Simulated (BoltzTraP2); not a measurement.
# TiO₂: Seebeck coefficient across the gap

Anatase (TiO₂) (space group I4₁/amd, No. 141); a = 3.784 Å and c = 9.515 Å. Bands from the unnamed code with PBE and spin–orbit coupling, interpolated and summed by BoltzTraP2 with a constant relaxation time.

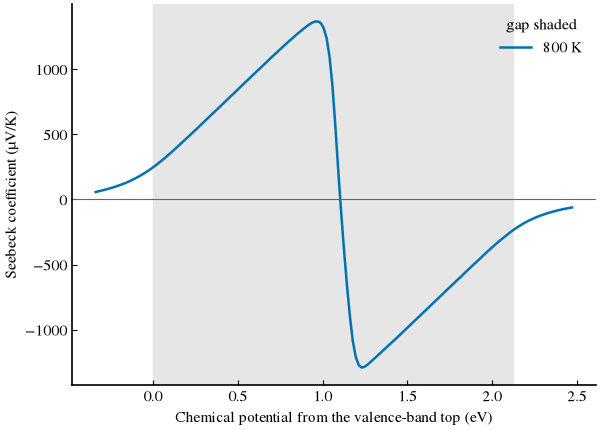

At 800 K S reaches 1367 µV/K on the hole side of the gap and −1290 µV/K on the electron side. It passes through zero at 1.10 eV, where the parts of holes and electrons cancel, close to the middle of the gap. The rule of Goldsmid and Sharp, E_g ≈ 2e|S|T at the largest |S|, gives 2.19 eV; the gap of these bands is 2.12 eV. PBE tends to make gaps too small, and the peaks with them.

Values given without a source come from calculations.

Measured cost of this study's runs, whether or not they are used above (PBE, spin-orbit, TiO2, 6 atoms), all on 4 threads of Arm Neoverse V2, shared host:

| program | run | k-mesh | cutoff | dense mesh | wall time |
| --- | --- | --- | --- | --- | --- |
| unnamed code | SCF | 10×10×10 | 420 eV | – | 34 s |
| unnamed code | SCF, dense-mesh levels and bands, from a saved state | 10×10×10 | 420 eV | 16×16×16 | 2.9 min |
| BoltzTraP2 | BoltzTraP2 interpolation and integration | – | – | 16×16×16 | 5.6 s |
